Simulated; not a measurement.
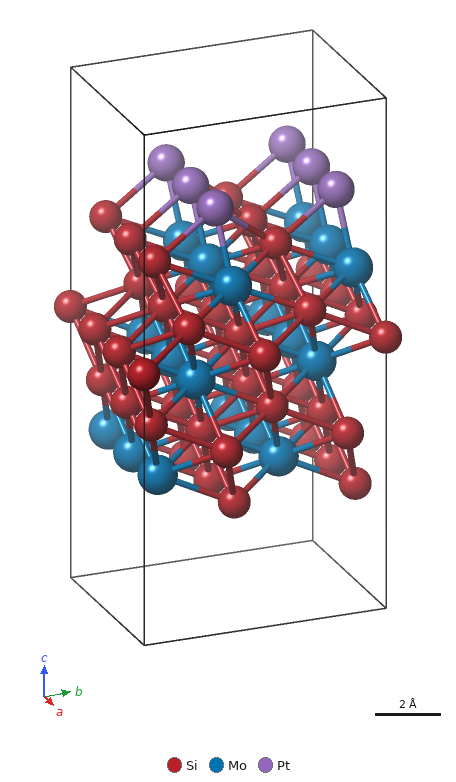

Fig. 1: The structure (ball-and-stick view of the 3 × 2 repeat of the cell, with the vacuum cut short, seen slightly off an axis). An atom can appear more than once, as a periodic image.

**Mo3PtSi6: single-point calculation**

Mo3PtSi6 (slab, 10 atoms in the cell), computed with DFT, r2SCAN, plane waves, PAW, no spin polarisation (unnamed code).

The structure derives from an entry of the Crystallography Open Database.

The input
```yaml
crystal:
  lattice:
    - [3.1900701689, 0.0, 0.0]
    - [-1.5950350845, 4.2234640872, 0.0]
    - [0.0, 0.0, 26.8870703529]
  atoms:
    - { symbol: Si, position: [0.429898355, 0.85979671, 0.3161370833] }
    - { symbol: Mo, position: [0.1426273684, 0.2852547368, 0.3529469047] }
    - { symbol: Si, position: [0.8553563818, 0.7107127636, 0.3897567261] }
    - { symbol: Si, position: [0.5725257234, 0.1450514468, 0.4259975806] }
    - { symbol: Mo, position: [0.2844988449, 0.5690762639, 0.4626677084] }
    - { symbol: Si, position: [0.9983956533, 0.9967586853, 0.5002320634] }
    - { symbol: Si, position: [0.7135468421, 0.4269292875, 0.5368272754] }
    - { symbol: Mo, position: [0.4216757548, 0.8438466265, 0.5702358158] }
    - { symbol: Si, position: [0.1319138935, 0.2624964794, 0.6037350739] }
    - { symbol: Pt, position: [0.1319138935, 0.7624964794, 0.6560331368] }
basis:
  ecutwfc: 420
kpoints:
  mp_grid: { grid: [10, 7, 1] }
hamiltonian:
  xc: r2scan
  pseudopotentials: { kind: paw, source: jth }
scf:
  occupations: { method: gaussian, width: 0.1 }
output:
  forces: true
  eigenvalues: true
efield:
  axis: 3
  dipole_correction: true
  ramp_width: 0.04
```

Run on 2 threads of Intel Xeon (Granite Rapids), 32 GiB of memory available, shared host.

Launched with:
```bash
dft run input.yaml --threads 2 --pin off --max-ram 5120MiB --backend cpu --events-out ev --progress --plain --runs-dir out
```

What the program printed
```
Warning: basis.ecutwfc = 420 eV is below the records' recommended 1800 eV, and the density's cutoff is lower with it unless basis.ecutrho_ratio is high enough to keep the records' density cutoff: compare with a run at a higher cutoff
Warning: [file] the checks of this Si dataset prove no rule for summing its radial tables, as where they were carried onto another mesh than they were made on, and Gregory's rule is taken, under which a leading mesh point left out moves its sums only by what lay on the interval it spanned. That does not make them correct, and they differ from Quantum ESPRESSO's on this file; a re-export a fraction of a mesh step off can move them. hamiltonian.pseudopotentials.radial_quadrature: simpson_from_first_knot sums it by `pw.x`'s rule; on a PAW file no value gives `pw.x`'s numbers. What more to know: hamiltonian.pseudopotentials.radial_quadrature, in the input reference
Warning: [file] the checks of this Mo dataset prove no rule for summing its radial tables, as where they were carried onto another mesh than they were made on, and Gregory's rule is taken, under which a leading mesh point left out moves its sums only by what lay on the interval it spanned. That does not make them correct, and they differ from Quantum ESPRESSO's on this file; a re-export a fraction of a mesh step off can move them. hamiltonian.pseudopotentials.radial_quadrature: simpson_from_first_knot sums it by `pw.x`'s rule; on a PAW file no value gives `pw.x`'s numbers. What more to know: hamiltonian.pseudopotentials.radial_quadrature, in the input reference
Warning: [file] the checks of this Pt dataset prove no rule for summing its radial tables, as where they were carried onto another mesh than they were made on, and Gregory's rule is taken, under which a leading mesh point left out moves its sums only by what lay on the interval it spanned. That does not make them correct, and they differ from Quantum ESPRESSO's on this file; a re-export a fraction of a mesh step off can move them. hamiltonian.pseudopotentials.radial_quadrature: simpson_from_first_knot sums it by `pw.x`'s rule; on a PAW file no value gives `pw.x`'s numbers. What more to know: hamiltonian.pseudopotentials.radial_quadrature, in the input reference
Engine: dft, x86_64-unknown-linux-gnu
Pseudopotentials: kind: paw
Pseudopotential: Si, paw, valence charge 4, recommended cutoff 390 eV (normal), Si.paw
Pseudopotential: Mo, paw, valence charge 14, recommended cutoff 1800 eV (normal), Mo.paw
Pseudopotential: Pt, paw, valence charge 10, recommended cutoff 750 eV (normal), Pt.paw
Functional definition: r2SCAN
  parameter k0 = 0.174
  parameter k1 = 0.065
  parameter a1 = 4.9479
  exchange = r2scan_x(k0 = k0, k1 = k1, a1 = a1)
  correlation = r2scan_c
Crystal: 10 atoms, lattice volume = 362.253 Å³
Basis set: ecut = 420 eV, 7131 PW (Γ), exchange–correlation on 108×160×900 points (64 copies of the dense FFT grid, shifted against one another)
Bands: 48, of which v1, the nominal top of the filled ones, is band 38 counted from 1 (37 counted from 0)
Symmetry: 1 space group operations
Space group: P1 (ITA 1), of the structure as read, at distance tolerance 7.1e-5 Å
k-points: 36 of 70 (time reversal used)
Non-local potential: Si, projectors of the file, l = 0: 2, l = 1: 2
Non-local potential: Mo, projectors of the file, l = 0: 2, l = 1: 2, l = 2: 2
Non-local potential: Pt, projectors of the file, l = 0: 2, l = 1: 2, l = 2: 2
PAW form: soft (Blöchl's): semilocal exchange-correlation on the pseudo side does not see the compensation charge
PAW frozen core: Si, regenerated for the run's functional (the file was generated under x = pbe(κ = 0.804, μ = 0.2195149727645171), c = pbe(β = 0.06672455060314922))
PAW frozen core: Mo, regenerated for the run's functional (the file was generated under x = pbe(κ = 0.804, μ = 0.2195149727645171), c = pbe(β = 0.06672455060314922))
PAW frozen core: Pt, regenerated for the run's functional (the file was generated under x = pbe(κ = 0.804, μ = 0.2195149727645171), c = pbe(β = 0.06672455060314922))
PAW one-centre angular grid: Si, 302 points (default); XC on 160 Gauss nodes
PAW one-centre angular grid: Mo, 590 points (default); XC on 160 Gauss nodes
PAW one-centre angular grid: Pt, 590 points (default); XC on 160 Gauss nodes
Initial density: superposition of atomic densities (neutral atoms: chi_scale 0, normalization atom)
Initial wavefunctions: pseudopotential atomic-orbital guess
Functional: x = r2scan, c = r2scan; τ floored in thin density (d = 2e-4 eV/Å³)
SCF iter   1: F=—  HF=-28907.375144 eV  |F-HF|=—  |Δ(HF+E_count)|=         —  Δρ=5.26e-2  dr2=3.88e1  dr2_τ=3.25e-1  ethr=3.10e-3  p=-0.000 e·Å  D=-3.75e-8 V/Å  ΔV_dip=0.00 eV  dr2_dipole=6.47e0  V_vac-E_F(+/−)=6.57/6.57 eV  ⟨swp⟩=14.3  Hψ=14196  notcnv=0
efield: sawtooth ramp at fractional position 0.9661 (placed from the atoms, in the widest stretch of the axis that holds none; the zero of the levels goes with the place), width 0.0400; the density the first Hamiltonian is built on has a dipole p = -0.000 e·Å; the dipole correction subtracts the counter field D = -3.75e-8 V/Å, which shifts the + side's vacuum level by +0.00 eV against the − side's; the planar-averaged density in the ramp window peaks in size at 1.7e-6 e/Å³
preconditioner: auto → LDOS  [metal: Δε(μ)=0.011 eV  Ē_g=6.934 eV  σ=0.100 eV  W_gap=0.06  n_scr=42 (ndim 8)  ℏωp=14.1 eV  f_vac=0.531  D(μ)=5.46/eV (n_scr^D=28)  β→1.0]
SCF iter   2: F=—  HF=-28904.655098 eV  |F-HF|=—  |Δ(HF+E_count)|=    2.72e0  Δρ=3.45e-2  dr2=6.91e0  dr2_τ=2.80e-1  ethr=3.10e-3  p=0.047 e·Å  D=2.33e-2 V/Å  ΔV_dip=-0.63 eV  dr2_dipole=9.43e-2  V_vac-E_F(+/−)=4.57/5.19 eV  ⟨swp⟩=5.2  Hψ=4866  notcnv=0  defer=84
SCF iter   3: F=—  HF=-28903.802712 eV  |F-HF|=—  |Δ(HF+E_count)|=   8.52e-1  Δρ=8.53e-3  dr2=1.22e0  dr2_τ=3.84e-2  ethr=3.10e-3  p=0.009 e·Å  D=4.48e-3 V/Å  ΔV_dip=-0.12 eV  dr2_dipole=3.16e-1  V_vac-E_F(+/−)=5.04/5.16 eV  ⟨swp⟩=4.4  Hψ=4782  notcnv=0  defer=75
SCF iter   4: F=—  HF=-28903.751798 eV  |F-HF|=—  |Δ(HF+E_count)|=   5.09e-2  Δρ=3.42e-3  dr2=3.82e-1  dr2_τ=6.34e-4  ethr=1.60e-3  p=0.030 e·Å  D=1.48e-2 V/Å  ΔV_dip=-0.40 eV  dr2_dipole=1.28e-1  V_vac-E_F(+/−)=4.72/5.12 eV  ⟨swp⟩=2.4  Hψ=2406  notcnv=0  defer=75
SCF iter   5: F=—  HF=-28903.747902 eV  |F-HF|=—  |Δ(HF+E_count)|=   3.90e-3  Δρ=1.78e-3  dr2=3.62e-2  dr2_τ=1.63e-4  ethr=5.03e-4  p=0.038 e·Å  D=1.90e-2 V/Å  ΔV_dip=-0.51 eV  dr2_dipole=5.19e-3  V_vac-E_F(+/−)=4.56/5.07 eV  ⟨swp⟩=2.5  Hψ=2351  notcnv=0  defer=75
SCF iter   6: F=—  HF=-28903.756346 eV  |F-HF|=—  |Δ(HF+E_count)|=   8.44e-3  Δρ=7.13e-4  dr2=3.92e-3  dr2_τ=6.92e-4  ethr=4.76e-5  p=0.039 e·Å  D=1.94e-2 V/Å  ΔV_dip=-0.52 eV  dr2_dipole=6.41e-4  V_vac-E_F(+/−)=4.55/5.07 eV  ⟨swp⟩=5.1  Hψ=3453  notcnv=0  defer=75
SCF iter   7: F=—  HF=-28903.756617 eV  |F-HF|=—  |Δ(HF+E_count)|=   2.71e-4  Δρ=3.97e-4  dr2=5.57e-4  dr2_τ=5.56e-4  ethr=5.16e-6  p=0.040 e·Å  D=2.00e-2 V/Å  ΔV_dip=-0.54 eV  dr2_dipole=2.26e-8  V_vac-E_F(+/−)=4.54/5.08 eV  ⟨swp⟩=6.0  Hψ=4056  notcnv=0  defer=75
SCF iter   8: F=—  HF=-28903.755042 eV  |F-HF|=—  |Δ(HF+E_count)|=   1.57e-3  Δρ=1.02e-4  dr2=1.09e-4  dr2_τ=6.57e-6  ethr=7.33e-7  p=0.040 e·Å  D=2.00e-2 V/Å  ΔV_dip=-0.54 eV  dr2_dipole=2.41e-6  V_vac-E_F(+/−)=4.54/5.08 eV  ⟨swp⟩=5.4  Hψ=5447  notcnv=0  defer=75
SCF iter   9: F=—  HF=-28903.755051 eV  |F-HF|=—  |Δ(HF+E_count)|=   8.69e-6  Δρ=3.73e-5  dr2=8.65e-6  dr2_τ=1.48e-6  ethr=1.43e-7  p=0.040 e·Å  D=2.00e-2 V/Å  ΔV_dip=-0.54 eV  dr2_dipole=3.57e-8  V_vac-E_F(+/−)=4.54/5.08 eV  ⟨swp⟩=4.6  Hψ=3708  notcnv=0  defer=75
SCF iter  10: F=—  HF=-28903.754972 eV  |F-HF|=—  |Δ(HF+E_count)|=   7.92e-5  Δρ=1.52e-5  dr2=4.41e-6  dr2_τ=2.81e-7  ethr=1.14e-8  p=0.040 e·Å  D=2.00e-2 V/Å  ΔV_dip=-0.54 eV  dr2_dipole=1.61e-6  V_vac-E_F(+/−)=4.54/5.08 eV  ⟨swp⟩=5.5  Hψ=7529  notcnv=0  defer=75
SCF iter  11: F=—  HF=-28903.754971 eV  |F-HF|=—  |Δ(HF+E_count)|=   5.22e-7  Δρ=4.44e-6  dr2=2.04e-7  dr2_τ=4.97e-8  ethr=5.80e-9  p=0.040 e·Å  D=2.00e-2 V/Å  ΔV_dip=-0.54 eV  dr2_dipole=2.95e-8  V_vac-E_F(+/−)=4.54/5.08 eV  ⟨swp⟩=5.2  Hψ=4754  notcnv=0  defer=75
SCF iter  12: F=-28903.754971 eV  HF=-28903.754971 eV  |F-HF|=5.46e-8  |Δ(HF+E_count)|=   2.78e-8  Δρ=1.81e-6  dr2=4.04e-8  dr2_τ=3.51e-9  ethr=1.32e-10  p=0.040 e·Å  D=2.00e-2 V/Å  ΔV_dip=-0.54 eV  dr2_dipole=1.03e-8  V_vac-E_F(+/−)=4.54/5.08 eV  ⟨swp⟩=37.0  Hψ=26338  notcnv=0
SCF 1 converged in 12 iterations: F = -28903.754971 eV  dr2 = 4.04e-8
  greatest PAW one-centre occupation: 0.994 electrons in one spin orbital (limit 2), on the Mo atom at site 7 (counted from 0), in its partial waves of l = 0
```

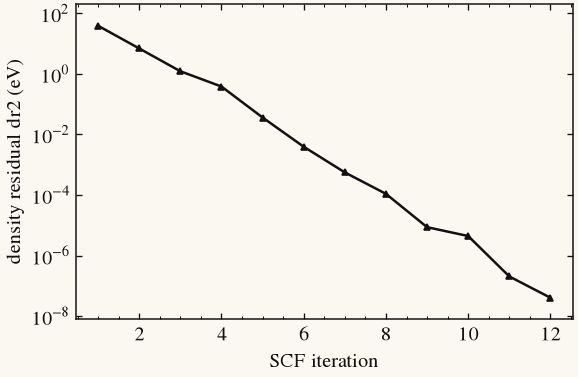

Fig. 2: Convergence of the self-consistent field: density residual dr2 against the SCF iteration. The residual falls at every step.

```
SCF converged after 12 iterations
Free energy (F): -28903.754971 eV
Harris-Foulkes:  -28903.754971 eV  (|F-HF|=5.46e-8)
Internal energy: -28903.721586 eV  (E = F + TS)
E sigma→0 (E₀):  -28903.738279 eV
Entropy (-TS):   -0.033385 eV (-3.339 meV/atom)
Fermi energy:    2.898214 eV
Dipole field:    D = 0.019925 V/Å  (p = 0.039888 e·Å, saw-weighted, corrected)
Work function:   Φ+ = 4.5403 eV   Φ− = 5.0760 eV
Levels:          The Fermi level and band energies are counted from a zero that moves with the ramp; work functions are not
--- Per-component energies (eV) ---
  E_band       = -1015.224595
  E_kinetic    = 1277.519579
  E_local      = -71826.199774  (includes V_loc(G=0)·N_el)
  E_nonlocal   = 1693.716089
  E_hartree    = 34835.447846
  E_xc         = -738.553999
  E_vxc        = -854.080393  (∫ρ·V_xc dr)
  E_paw        = -22587.099213  (= ΣΔE_a)
  E_vpaw       = -1032.070091  (= ΣTr[D̂ρ^β])
  E_aug_tail   = 0.000249  (compensation charges beyond the density's cutoff)
  E_vtau       = 55.037283  (kinetic-family band-sum trace: ∫τ·v_τ [+ j·A + Jᵃ·Aᵃ] dr)
  E_efield     = 0.000397  (sawtooth field / dipole correction)
  E_vefield    = -0.058408  (∫n·V_field dr)
  E_ewald      = 28441.703248
  E_core_change = -0.256009  (= ΣΔE_core)
  E_smearing   = -0.033385  (= −TS)
  E_closure    = 0.000000  (closes the sum)
  Σ components = -28903.754971   (vs F -28903.754971, Δ=0.00e0)
--- Forces (eV/Å), atoms counted from 1 ---
  atom   1  Si    -0.01824473     0.10329808     0.88994086
  atom   2  Mo     0.00687704     0.10267881     0.40224269
  atom   3  Si     0.00142489    -0.02078127    -0.94458270
  atom   4  Si    -0.01777202    -0.18777091    -0.59827291
  atom   5  Mo     0.15774935     0.04254233     0.22161187
  atom   6  Si     0.12154466     0.06432952    -0.53519941
  atom   7  Si    -0.03055944    -0.25671070    -0.51726556
  atom   8  Mo     0.53239530     0.15138327    -0.93066443
  atom   9  Si    -0.31011058     0.45629275     1.64735454
  atom  10  Pt    -0.44332182    -0.45528140     0.36487089
  max |Σ_I F_I| component: 3.58e-5 eV/Å
--- Band table (eV; the first three rows and the last of 36) ---
  k-point 0: bands = ["-59.7316", "-59.4722", "-59.3855", "-33.2775", "-33.1512", "-33.0505", "-32.9746", "-32.8807", "-32.8400", "-32.8031", "-32.7404", "-32.6077", "-10.6424", "-9.4029", "-7.5136", "-5.4641", "-3.9480", "-3.4316", "-2.3950", "-1.8726", "-1.5436", "-1.4041", "-0.7839", "-0.4899", "-0.2687", "0.0981", "0.3785", "0.4418", "0.5886", "0.6415", "0.8573", "1.2749", "1.3236", "1.5910", "2.1110", "2.4678", "2.5760", "2.7715", "3.6134", "3.8222", "5.2190", "5.5683", "6.3200", "6.5770", "6.5995", "7.2396", "7.3013", "7.3935"]
  k-point 1: bands = ["-59.7316", "-59.4721", "-59.3855", "-33.2770", "-33.1549", "-33.0507", "-32.9747", "-32.8834", "-32.8403", "-32.8033", "-32.7430", "-32.6079", "-10.4517", "-9.2309", "-7.3701", "-5.4410", "-4.6242", "-3.6893", "-2.7424", "-2.1146", "-1.4764", "-0.8027", "-0.6135", "-0.4941", "-0.1419", "0.1803", "0.3455", "0.5714", "0.7039", "0.7780", "0.9569", "1.3016", "1.4195", "1.5821", "1.9718", "2.2976", "2.4770", "2.9191", "3.6214", "3.9289", "4.9017", "5.2760", "5.7491", "6.1246", "6.4843", "6.6379", "6.7816", "7.4081"]
  k-point 2: bands = ["-59.7314", "-59.4719", "-59.3853", "-33.2761", "-33.1631", "-33.0511", "-32.9750", "-32.8890", "-32.8412", "-32.8037", "-32.7488", "-32.6083", "-9.9126", "-8.7678", "-7.0701", "-5.8728", "-5.3045", "-4.5847", "-2.8103", "-2.3140", "-1.1725", "-1.0287", "-0.6027", "-0.2942", "-0.1462", "0.2788", "0.6579", "0.8417", "0.9935", "1.1095", "1.2438", "1.3510", "1.5446", "1.6867", "1.7872", "2.0021", "2.4668", "3.0459", "3.6487", "3.8221", "4.2499", "4.4487", "5.2213", "5.4494", "5.5665", "6.1724", "6.4910", "7.1206"]
  k-point 35: bands = ["-59.7107", "-59.4510", "-59.3655", "-33.3401", "-33.2271", "-33.1235", "-33.0816", "-32.9383", "-32.8688", "-32.8523", "-32.8129", "-32.7145", "-6.9447", "-6.6063", "-6.3697", "-5.7331", "-4.8235", "-3.7909", "-2.9135", "-2.6209", "-2.3454", "-1.7764", "-1.3311", "-1.0835", "-0.6969", "-0.4587", "-0.2649", "0.0027", "0.4683", "0.5886", "0.6769", "0.8875", "1.2118", "1.3635", "2.0206", "2.3447", "2.4080", "2.9369", "3.0882", "4.1455", "4.6507", "5.1495", "5.5713", "5.7324", "5.9731", "6.2964", "6.3794", "6.6890"]
```

Summary

| quantity | value |
| --- | --- |
| outcome | converged |
| electrons treated | 76 |
| free energy | −28903.7550 eV |
| Fermi energy | 2.898 eV |
| gap on the k-point mesh | none (metallic) |
| largest force (length of the vector) | 1.737 eV/Å |
| wall time | 42 s (CPU time 83 s) |
| peak memory | 1.7 GiB |

Settings chosen away from the usual ones: hamiltonian.xc set to r2scan (from pbesol); hamiltonian.pseudopotentials set to {"kind": "paw", "source": "jth"}. These settings are looser than, or depart from, a standard set-up, so the numbers are not reference values for this system. Notes on the run: the cutoff is below the recommended one. Spin–orbit coupling is left out, which matters for Pt.
